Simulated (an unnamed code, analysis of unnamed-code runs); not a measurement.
# The vacancy V_C in MgB2C2 (Pnnm) at charge 0

How does the lattice of MgB2C2 (Pnnm) respond to V_C at charge 0, and which states lie at the filling edge? The model is a cell of 60 host atoms with 1 C taken out.

Program: the unnamed code. Level of theory: plane-wave PAW DFT, PBEsol; relaxation and single points of a defect supercell. Results are calculated unless marked as measured.

## (1) Starting point

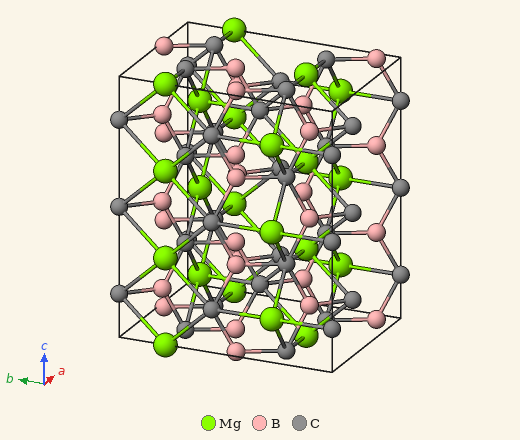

The cell as given, from a free direction (magnesium green, boron pink, carbon grey). Some periodic images of atoms are drawn too.

The cell holds 59 atoms: 12 Mg, 24 B and 23 C. Its edges and angles: a = 8.528 Å, b = 8.528 Å, c = 8.298 Å, α = 90.0°, β = 90.0°, γ = 65.6°. It derives from MgB2C2 (space group Pnnm). Nearest the centre at fractional (0.503, 0.718, 0.500): B28 at 1.57 Å, B48 at 1.59 Å, B29 at 1.59 Å, Mg43 at 2.33 Å, Mg24 at 2.33 Å, Mg22 at 2.39 Å, C59 at 2.72 Å, C39 at 2.72 Å.

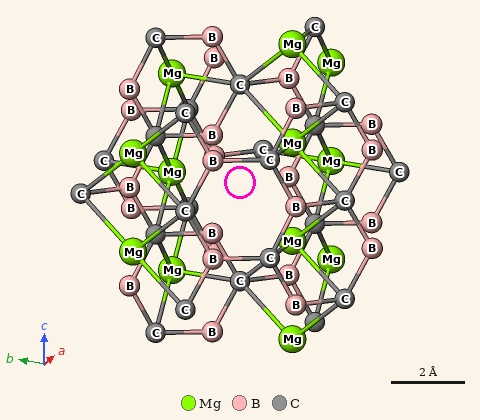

The atoms within 5 Å of the centre. A ring marks the centre wherever it is empty.

Screening for the image-charge correction: ε∞ = (10.49, 6.47, 9.36), ε0 = (15.97, 10.30, 13.23), from a response run on this crystal (DFPT, PBEsol) at that run's own cell.

The cell's shortest repeat is 8.3 Å.

Spin is on, and the cell's moment is fixed at 2 μB.

## (2) Relaxation, PBEsol

Random displacements of about 0.05 Å break the site symmetry at the start, so that the relaxation can reach a distorted minimum if there is one. Forces are taken at the zone centre alone. The moment is locked at 2 μB to get this spin state; other moments, where tried, are runs of their own.

File q0_M2.relax_smeared/input.yaml:

```yaml
crystal:
  lattice:
    - [4.61713647, 7.17054466, 0.0]
    - [-4.61713647, 7.17054466, 0.0]
    - [0.0, 0.0, 8.29776874]
  atoms:
    - { symbol: Mg, position: [0.0, 0.5, 0.16666667] }
    - { symbol: Mg, position: [0.5, 0.0, 0.16666667] }
    - { symbol: Mg, position: [0.0, 0.0, 0.0] }
    - { symbol: Mg, position: [0.5, 0.5, 0.0] }
    - { symbol: B, position: [0.30686821, 0.42273103, 0.16666667] }
    - { symbol: B, position: [0.80686821, 0.92273103, 0.16666667] }
    - { symbol: B, position: [0.19313179, 0.07726897, 0.16666667] }
    - { symbol: B, position: [0.69313179, 0.57726897, 0.16666667] }
    - { symbol: B, position: [0.42273103, 0.80686821, 0.0] }
    - { symbol: B, position: [0.92273103, 0.30686821, 0.0] }
    - { symbol: B, position: [0.07726897, 0.69313179, 0.0] }
    - { symbol: B, position: [0.57726897, 0.19313179, 0.0] }
    - { symbol: C, position: [0.002565, 0.21825059, 0.16666667] }
    - { symbol: C, position: [0.502565, 0.71825059, 0.16666667] }
    - { symbol: C, position: [0.497435, 0.28174941, 0.16666667] }
    - { symbol: C, position: [0.997435, 0.78174941, 0.16666667] }
    - { symbol: C, position: [0.21825059, 0.502565, 0.0] }
    - { symbol: C, position: [0.71825059, 0.002565, 0.0] }
    - { symbol: C, position: [0.28174941, 0.997435, 0.0] }
    - { symbol: C, position: [0.78174941, 0.497435, 0.0] }
    - { symbol: Mg, position: [0.0, 0.5, 0.5] }
    - { symbol: Mg, position: [0.5, 0.0, 0.5] }
    - { symbol: Mg, position: [0.0, 0.0, 0.33333333] }
    - { symbol: Mg, position: [0.5, 0.5, 0.33333333] }
    - { symbol: B, position: [0.30686821, 0.42273103, 0.5] }
    - { symbol: B, position: [0.80686821, 0.92273103, 0.5] }
    - { symbol: B, position: [0.19313179, 0.07726897, 0.5] }
    - { symbol: B, position: [0.69313179, 0.57726897, 0.5] }
    - { symbol: B, position: [0.42273103, 0.80686821, 0.33333333] }
    - { symbol: B, position: [0.92273103, 0.30686821, 0.33333333] }
    - { symbol: B, position: [0.07726897, 0.69313179, 0.33333333] }
    - { symbol: B, position: [0.57726897, 0.19313179, 0.33333333] }
    - { symbol: C, position: [0.002565, 0.21825059, 0.5] }
    - { symbol: C, position: [0.497435, 0.28174941, 0.5] }
    - { symbol: C, position: [0.997435, 0.78174941, 0.5] }
    - { symbol: C, position: [0.21825059, 0.502565, 0.33333333] }
    - { symbol: C, position: [0.71825059, 0.002565, 0.33333333] }
    - { symbol: C, position: [0.28174941, 0.997435, 0.33333333] }
    - { symbol: C, position: [0.78174941, 0.497435, 0.33333333] }
    - { symbol: Mg, position: [0.0, 0.5, 0.83333333] }
    - { symbol: Mg, position: [0.5, 0.0, 0.83333333] }
    - { symbol: Mg, position: [0.0, 0.0, 0.66666667] }
    - { symbol: Mg, position: [0.5, 0.5, 0.66666667] }
    - { symbol: B, position: [0.30686821, 0.42273103, 0.83333333] }
    - { symbol: B, position: [0.80686821, 0.92273103, 0.83333333] }
    - { symbol: B, position: [0.19313179, 0.07726897, 0.83333333] }
    - { symbol: B, position: [0.69313179, 0.57726897, 0.83333333] }
    - { symbol: B, position: [0.42273103, 0.80686821, 0.66666667] }
    - { symbol: B, position: [0.92273103, 0.30686821, 0.66666667] }
    - { symbol: B, position: [0.07726897, 0.69313179, 0.66666667] }
    - { symbol: B, position: [0.57726897, 0.19313179, 0.66666667] }
    - { symbol: C, position: [0.002565, 0.21825059, 0.83333333] }
    - { symbol: C, position: [0.502565, 0.71825059, 0.83333333] }
    - { symbol: C, position: [0.497435, 0.28174941, 0.83333333] }
    - { symbol: C, position: [0.997435, 0.78174941, 0.83333333] }
    - { symbol: C, position: [0.21825059, 0.502565, 0.66666667] }
    - { symbol: C, position: [0.71825059, 0.002565, 0.66666667] }
    - { symbol: C, position: [0.28174941, 0.997435, 0.66666667] }
    - { symbol: C, position: [0.78174941, 0.497435, 0.66666667] }
  host:
    repeats: [1, 1, 3]
    atoms:
      - { symbol: Mg, position: [0.0, 0.5, 0.5] }
      - { symbol: Mg, position: [0.5, 0.0, 0.5] }
      # ... 18 more atoms of the perfect host
basis:
  ecutwfc: 420
  xc_grid: 2
hamiltonian:
  xc: pbesol
  pseudopotentials: { kind: paw, paw: { folder: soft_1 }, xc_functional: pbe }
kpoints:
  mp_grid: { grid: [1, 1, 1] }
magnetization:
  spin_polarized: true
  initial_magnetization: 2
  spin_locking: { lock_magnetization: hard }
scf:
  occupations: { method: fermi_dirac, width: 0.01 }
  max_iter: 60
output:
  forces: true
  charged_corrections:
    epsilon: [10.49, 6.47, 9.36]
    static_epsilon: [15.97, 10.3, 13.23]
    defect_position: [0.502565, 0.718251, 0.5]
relax:
  f_tol: 0.01
  max_steps: 80
  random_displacement: { amplitude: 0.05, seed: 3045 }
checkpoint:
  write: "../q0_M2.relax_smeared.run"
  compress: false
  write_wavefunctions: true
  write_every: 100000
```

Started as:

```bash
$ dft run input.yaml --threads 4 --pin off --max-ram 7536MiB --backend cpu --events-out ev --progress --plain --runs-dir out
```

Numbers of over 12 decimals in the logs are rounded to 6 here.

Output:

```text
[... repeated set-up lines and file paths are left out, and long positions are rounded to six places ...]
Engine: dft, aarch64-unknown-linux-gnu
Pseudopotentials: kind: paw
Pseudopotential: Mg, paw, valence charge 10, recommended cutoff 420 eV (normal), soft_1/Mg.paw
Pseudopotential: B, paw, valence charge 3, recommended cutoff 420 eV (normal), soft_1/B.paw
Pseudopotential: C, paw, valence charge 4, recommended cutoff 420 eV (normal), soft_1/C.paw
Functional definition: PBEsol
  exchange = pbesol_x
  correlation = pbesol_c
Crystal: 59 atoms, lattice volume = 549.435 Å³
Basis set: ecut = 420 eV, 10723 PW (Γ), exchange–correlation on 120×120×120 points (8 copies of the dense FFT grid, shifted against one another)
Bands: 202, of which v1, the nominal top of the filled ones, is band 142 counted from 1 (141 counted from 0)
Symmetry: 1 space group operations
k-points: 1
Non-local potential: Mg, projectors of the file, l = 0: 3, l = 1: 2, l = 2: 1
Non-local potential: B, projectors of the file, l = 0: 2, l = 1: 2, l = 2: 1
Non-local potential: C, projectors of the file, l = 0: 2, l = 1: 2, l = 2: 1
PAW form: soft (Blöchl's): semilocal exchange-correlation on the pseudo side does not see the compensation charge
PAW frozen core: Mg, regenerated for the run's functional, and the local potential with it (the file was generated under x = pbe(κ = 0.804, μ = 0.219515), c = pbe(β = 0.066725))
PAW frozen core: B, regenerated for the run's functional, and the local potential with it (the file was generated under x = pbe(κ = 0.804, μ = 0.219515), c = pbe(β = 0.066725))
PAW frozen core: C, regenerated for the run's functional, and the local potential with it (the file was generated under x = pbe(κ = 0.804, μ = 0.219515), c = pbe(β = 0.066725))
PAW one-centre angular grid: Mg, 110 points (default); XC on 64 Gauss nodes
PAW one-centre angular grid: B, 110 points (default); XC on 64 Gauss nodes
PAW one-centre angular grid: C, 110 points (default); XC on 64 Gauss nodes
Initial density: superposition of atomic densities (chi_scale 0.1, normalization cell, long waves kept (reshape's long-wave potential 0.11 eV rms))
Starting moments: Σ|m| = 2 μB on 59 of 59 sites
Initial wavefunctions: pseudopotential atomic-orbital guess
Functional: x = pbesol(κ = 0.804, μ = 0.123457), c = pbesol(β = 0.046)
SCF iter   1: F=—  HF=-32310.873612 eV  |F-HF|=—  |Δ(HF+E_count)|=         —  Δρ=5.43e-2 (↑5.12e-2 ↓5.43e-2)  dr2=7.58e1  dr2_m=7.78e-2  M=2.000 μB ∫|m|=2.003 μB  β_m=0.30  ethr=3.10e-3  ⟨swp⟩=6.0  Hψ=1708  notcnv=0  defer=32
preconditioner: auto → Resta (q_TF=auto, 2.444 Å⁻¹)  ε∞=3.9  [insulator: Δε(μ)=0.448 eV  Ē_g=12.862 eV  σ=0.010 eV  W_gap=1.00  n_scr=148 (ndim 8)  ℏωp=21.7 eV  f_vac=0.000  D(μ)=0.00/eV (n_scr^D=0)  ε∞_Penn≈3.9]
spin=Collinear: Resta preconditioning applied to the charge; magnetization (m = ρ↑ − ρ↓) channel mixes plain (no charge-response kernel on spin).
SCF iter   2: F=—  HF=-32296.020726 eV  |F-HF|=—  |Δ(HF+E_count)|=    1.49e1  Δρ=3.50e-2 (↑3.31e-2 ↓3.50e-2)  dr2=3.07e1  dr2_m=4.64e-2  M=2.000 μB ∫|m|=2.011 μB  β_m=0.54  ethr=3.10e-3  ⟨swp⟩=2.0  Hψ=648  notcnv=0  defer=110
SCF iter   3: F=—  HF=-32285.663759 eV  |F-HF|=—  |Δ(HF+E_count)|=    1.04e1  Δρ=7.14e-3 (↑6.95e-3 ↓7.14e-3)  dr2=1.32e0  dr2_m=4.00e-3  M=2.000 μB ∫|m|=2.112 μB  β_m=0.65  ethr=3.10e-3  ⟨swp⟩=3.0  Hψ=589  notcnv=0  defer=106
SCF iter   4: F=—  HF=-32285.292581 eV  |F-HF|=—  |Δ(HF+E_count)|=   3.71e-1  Δρ=1.66e-3 (↑1.62e-3 ↓1.66e-3)  dr2=8.08e-2  dr2_m=4.60e-4  M=2.000 μB ∫|m|=2.156 μB  β_m=0.79  ethr=4.64e-4  ⟨swp⟩=2.0  Hψ=624  notcnv=0  defer=106
SCF iter   5: F=—  HF=-32285.296048 eV  |F-HF|=—  |Δ(HF+E_count)|=   3.47e-3  Δρ=6.56e-4 (↑6.56e-4 ↓6.16e-4)  dr2=1.91e-2  dr2_m=9.62e-5  M=2.000 μB ∫|m|=2.170 μB  β_m=0.79  ethr=2.84e-5  ⟨swp⟩=2.5  Hψ=458  notcnv=0  defer=106
SCF iter   6: F=—  HF=-32285.296273 eV  |F-HF|=—  |Δ(HF+E_count)|=   2.26e-4  Δρ=2.24e-4 (↑2.24e-4 ↓1.90e-4)  dr2=1.69e-3  dr2_m=1.60e-5  M=2.000 μB ∫|m|=2.175 μB  β_m=0.83  ethr=6.74e-6  ⟨swp⟩=2.5  Hψ=456  notcnv=0  defer=106
SCF iter   7: F=—  HF=-32285.296718 eV  |F-HF|=—  |Δ(HF+E_count)|=   4.45e-4  Δρ=1.17e-4 (↑1.17e-4 ↓8.21e-5)  dr2=5.35e-4  dr2_m=5.95e-6  M=2.000 μB ∫|m|=2.176 μB  β_m=0.79  ethr=5.97e-7  ⟨swp⟩=2.0  Hψ=532  notcnv=0  defer=106
SCF iter   8: F=—  HF=-32285.296725 eV  |F-HF|=—  |Δ(HF+E_count)|=   6.71e-6  Δρ=3.23e-5 (↑3.23e-5 ↓2.55e-5)  dr2=3.29e-5  dr2_m=3.39e-7  M=2.000 μB ∫|m|=2.176 μB  β_m=0.78  ethr=1.88e-7  ⟨swp⟩=2.0  Hψ=418  notcnv=0  defer=106
SCF iter   9: F=—  HF=-32285.296730 eV  |F-HF|=—  |Δ(HF+E_count)|=   5.36e-6  Δρ=9.71e-6 (↑9.71e-6 ↓9.13e-6)  dr2=2.35e-6  dr2_m=1.97e-8  M=2.000 μB ∫|m|=2.176 μB  β_m=0.77  ethr=8.80e-10  ⟨swp⟩=3.0  Hψ=1175  notcnv=0
SCF iter  10: F=-32285.296731 eV  HF=-32285.296731 eV  |F-HF|=8.28e-8  |Δ(HF+E_count)|=   7.68e-7  Δρ=2.84e-6 (↑2.76e-6 ↓2.84e-6)  dr2=1.86e-7  dr2_m=2.99e-9  M=2.000 μB ∫|m|=2.176 μB  ethr=8.26e-10  ⟨swp⟩=3.0  Hψ=884  notcnv=0
SCF 1 converged in 10 iterations: F = -32285.296731 eV  dr2 = 1.86e-7
  greatest PAW one-centre occupation: 1.000 electrons in one spin orbital (limit 2), on the Mg atom at site 23 (counted from 0), in its partial waves of l = 0
relax step   1: F+E_penalty+E_count = -32285.29673094 eV  Δ(F+E_penalty+E_count) = +0.000e0 eV  max|allowed force component| = 2.930e0 eV/Å  Δτ_max = 0.0000 Å  (10 SCF iters, dr2 threshold 2.50e-6 eV, accepted)
[... the SCF cycles and remarks between the steps are left out from here to the last step ...]
relax step   2: F+E_penalty+E_count = -32286.79817136 eV  Δ(F+E_penalty+E_count) = -1.501e0 eV  max|allowed force component| = 1.424e0 eV/Å  Δτ_max = 0.0764 Å  (7 SCF iters, dr2 threshold 1.00e-4 eV, accepted)
relax step   3: F+E_penalty+E_count = -32287.26541352 eV  Δ(F+E_penalty+E_count) = -4.672e-1 eV  max|allowed force component| = 4.236e-1 eV/Å  Δτ_max = 0.0737 Å  (7 SCF iters, dr2 threshold 1.00e-4 eV, accepted)
relax step   4: F+E_penalty+E_count = -32287.17154106 eV  Δ(F+E_penalty+E_count) = +9.387e-2 eV  max|allowed force component| = 7.696e-1 eV/Å  Δτ_max = 0.1213 Å  (7 SCF iters, dr2 threshold 1.59e-5 eV, rejected (line search))
relax step   5: F+E_penalty+E_count = -32287.31615788 eV  Δ(F+E_penalty+E_count) = -5.074e-2 eV  max|allowed force component| = 7.705e-2 eV/Å  Δτ_max = 0.0592 Å  (9 SCF iters, accepted)
relax step   6: F+E_penalty+E_count = -32287.31933634 eV  Δ(F+E_penalty+E_count) = -3.178e-3 eV  max|allowed force component| = 3.075e-2 eV/Å  Δτ_max = 0.0126 Å  (7 SCF iters, dr2 threshold 3.71e-7 eV, accepted)
relax step   7: F+E_penalty+E_count = -32287.32024387 eV  Δ(F+E_penalty+E_count) = -9.075e-4 eV  max|allowed force component| = 1.855e-2 eV/Å  Δτ_max = 0.0099 Å  (6 SCF iters, accepted)
relax step   8: F+E_penalty+E_count = -32287.32038357 eV  Δ(F+E_penalty+E_count) = -1.397e-4 eV  max|allowed force component| = 1.068e-2 eV/Å  Δτ_max = 0.0071 Å  (7 SCF iters, accepted)
SCF iter   1: F=—  HF=-32287.320307 eV  |F-HF|=—  |Δ(HF+E_count)|=         —  Δρ=9.79e-5 (↑9.07e-5 ↓9.79e-5)  dr2=1.95e-4  dr2_m=7.29e-7  M=2.000 μB ∫|m|=2.198 μB  β_m=0.30  ethr=4.20e-7  ⟨swp⟩=4.5  Hψ=859  notcnv=0  defer=110
SCF iter   2: F=—  HF=-32287.320278 eV  |F-HF|=—  |Δ(HF+E_count)|=   2.82e-5  Δρ=6.77e-5 (↑6.20e-5 ↓6.77e-5)  dr2=7.47e-5  dr2_m=3.31e-7  M=2.000 μB ∫|m|=2.198 μB  β_m=0.56  ethr=6.85e-8  ⟨swp⟩=1.0  Hψ=466  notcnv=0  defer=110
SCF iter   3: F=—  HF=-32287.320437 eV  |F-HF|=—  |Δ(HF+E_count)|=   1.59e-4  Δρ=1.21e-5 (↑1.11e-5 ↓1.21e-5)  dr2=1.78e-6  dr2_m=1.72e-8  M=2.000 μB ∫|m|=2.198 μB  β_m=0.64  ethr=2.63e-8  ⟨swp⟩=2.0  Hψ=495  notcnv=0  defer=110
SCF iter   4: F=—  HF=-32287.320437 eV  |F-HF|=—  |Δ(HF+E_count)|=   6.97e-8  Δρ=2.87e-6 (↑2.77e-6 ↓2.87e-6)  dr2=1.63e-7  dr2_m=8.27e-10  M=2.000 μB ∫|m|=2.198 μB  β_m=0.71  ethr=6.27e-10  ⟨swp⟩=2.0  Hψ=540  notcnv=0  defer=110
iter 5 did not close the SCF: its close was put off for a magnetic moment that had not settled (scf_convergence_deferred on its scf_iter line)
SCF iter   5: F=-32287.320437 eV  HF=-32287.320437 eV  |F-HF|=3.02e-8  |Δ(HF+E_count)|=   1.98e-8  Δρ=1.17e-6 (↑1.17e-6 ↓8.15e-7)  dr2=4.82e-8  dr2_m=8.48e-10  M=2.000 μB ∫|m|=2.198 μB  β_m=0.71  ethr=3.52e-11  ⟨swp⟩=3.0  Hψ=971  notcnv=0
SCF iter   6: F=-32287.320437 eV  HF=-32287.320437 eV  |F-HF|=9.09e-10  |Δ(HF+E_count)|=   1.01e-9  Δρ=3.60e-7 (↑3.54e-7 ↓3.60e-7)  dr2=4.30e-9  dr2_m=4.11e-11  M=2.000 μB ∫|m|=2.198 μB  ethr=1.70e-11  ⟨swp⟩=1.5  Hψ=836  notcnv=0
SCF 9 converged in 6 iterations: F = -32287.320437 eV  dr2 = 4.30e-9
relax step   9: F+E_penalty+E_count = -32287.32043684 eV  Δ(F+E_penalty+E_count) = -5.327e-5 eV  max|allowed force component| = 3.082e-3 eV/Å  Δτ_max = 0.0029 Å  (6 SCF iters, accepted)
NSCF: frozen V_eff on 1 k-points
the band table was solved once a step of the walk had ended and its energy, with any forces and stress, was formed, with the checks that follow a solve (1790 applications of the Hamiltonian). They found nothing against the state; [...]
SCF converged after 6 iterations
Stability checked in part: among states of this total moment the steps that led to this state did not find it unstable. No probe was made; neither looks for a lower state of another moment (fixed_total_moment; see scf.lower_state_search)
Magnetization: 2.0000 μB (143.0000 up, 141.0000 down)
Absolute magnetization: 2.2011 μB (∫|ρ↑−ρ↓|, with the PAW one-centre terms)
Spin contamination: 0.0054 ħ² per cell (⟨S²⟩ above its minimum at these occupations)
Per-site moments (μB) at R_I (Å): [(0.010422, 0.956187), (0.00581116, 0.949406), (0.00614867, 0.957809), [... 56 left out ...]
Free energy (F): -32287.320437 eV
Harris-Foulkes:  -32287.320437 eV  (|F-HF|=9.09e-10)
Internal energy: -32287.320429 eV  (E = F + TS)
E sigma→0 (E₀):  -32287.320433 eV
Entropy (-TS):   -0.000008 eV (-0.000 meV/atom)
Fermi energy:    8.972320 (↑ 9.218141, ↓ 8.215045) eV
--- Per-component energies (eV) ---
  E_band       = -3708.304342
  E_kinetic    = 4067.822435
  E_local      = -23671.448268  (includes V_loc(G=0)·N_el)
  E_nonlocal   = 3076.827915
  E_hartree    = 8117.102741
  E_xc         = -2188.362630
  E_vxc        = -2683.360978  (∫ρ·V_xc dr)
  E_paw        = -7480.273977  (= ΣΔE_a)
  E_vpaw       = -732.350666  (= ΣTr[D̂ρ^β])
  E_aug_tail   = -0.000987  (compensation charges beyond the density's cutoff)
  E_ewald      = -14210.532377
  E_core_change = 1.544721  (= ΣΔE_core)
  E_smearing   = -0.000008  (= −TS)
  E_closure    = -0.000000  (closes the sum)
  Σ components = -32287.320437   (vs F -32287.320437, Δ=0.00e0)
--- Forces (eV/Å), atoms counted from 1 ---
  atom   1  Mg    -0.00073532     0.00162798     0.00140288
  atom   2  Mg     0.00047481     0.00019251     0.00204621
  [... 19 atoms left out ...]
  atom  22  Mg    -0.00004159     0.00145295     0.00020652
  [... 1 atom left out ...]
  atom  24  Mg     0.00084830    -0.00296136    -0.00255396
  [... 3 atoms left out ...]
  atom  28  B      0.00100696     0.00162300     0.00023040
  atom  29  B     -0.00297133     0.00296976    -0.00133023
  [... 8 atoms left out ...]
  atom  38  C      0.00001025    -0.00222179    -0.00038989
  atom  39  C      0.00145818    -0.00000667     0.00067354
  [... 3 atoms left out ...]
  atom  43  Mg     0.00116460    -0.00274975     0.00212237
  [... 4 atoms left out ...]
  atom  48  B     -0.00308231     0.00123701     0.00187211
  [... 9 atoms left out ...]
  atom  58  C      0.00000166    -0.00179557     0.00001411
  atom  59  C      0.00054145    -0.00057287    -0.00025382
  max |Σ_I F_I| component: 4.80e-5 eV/Å
--- Band table (eV) ---
  k-point 0 ↑: bands = ["-67.0022", "-66.9982", "-66.9517", "-66.9498", [... 194 left out ...] "16.7133", "16.8534", "16.8697", "16.9228"]
  k-point 0 ↓: bands = ["-66.9997", "-66.9957", "-66.9487", "-66.9447", [... 194 left out ...] "16.7853", "16.9126", "16.9134", "16.9617"]
--- Relaxed structure (9 steps of the walk, 8 accepted, 0 SCFs on fresh bases) ---
  F+E_penalty+E_count = -32287.32043684 eV   max|allowed force component| = 3.082e-3 eV/Å
  atoms:
    - { symbol: Mg, position: [0.002593, 0.502781, 0.166058] }
    - { symbol: Mg, position: [0.503277, 0.000745, 0.166073] }
    [... 19 atoms left out ...]
    - { symbol: Mg, position: [0.509159, -0.016038, 0.500033] }
    [... 1 atom left out ...]
    - { symbol: Mg, position: [0.500146, 0.497018, 0.335173] }
    [... 3 atoms left out ...]
    - { symbol: B, position: [0.691636, 0.571984, 0.500068] }
    - { symbol: B, position: [0.416482, 0.809477, 0.317238] }
    [... 8 atoms left out ...]
    - { symbol: C, position: [0.280793, 0.990437, 0.335691] }
    - { symbol: C, position: [0.774729, 0.498837, 0.334014] }
    [... 3 atoms left out ...]
    - { symbol: Mg, position: [0.500151, 0.497008, 0.664933] }
    [... 4 atoms left out ...]
    - { symbol: B, position: [0.416624, 0.809459, 0.682773] }
    [... 9 atoms left out ...]
    - { symbol: C, position: [0.280822, 0.990395, 0.664383] }
    - { symbol: C, position: [0.774774, 0.498814, 0.666102] }
```

Run time: 37 s. Hardware: 4 threads of Arm Neoverse V2, shared host; peak memory 0.96 GiB.

(Continued in part 2 of 2.)

[Logs are printed without paths, hosts, clocks, repeated set-up lines and the standing remarks that a program may print on its own settings, such as how far it seeks lower states.]

[Hosts, paths, dates, database ids (printed as entryN), source tags and the programs' standing remarks are cut or masked in the printed files.]

[A defect's name tells the site on which it was built; relaxed atoms can leave that site.]

[For some hosts the program warned that the k-mesh of the response run may be too coarse for force constants and the static dielectric constant; such warnings are not shown here.]
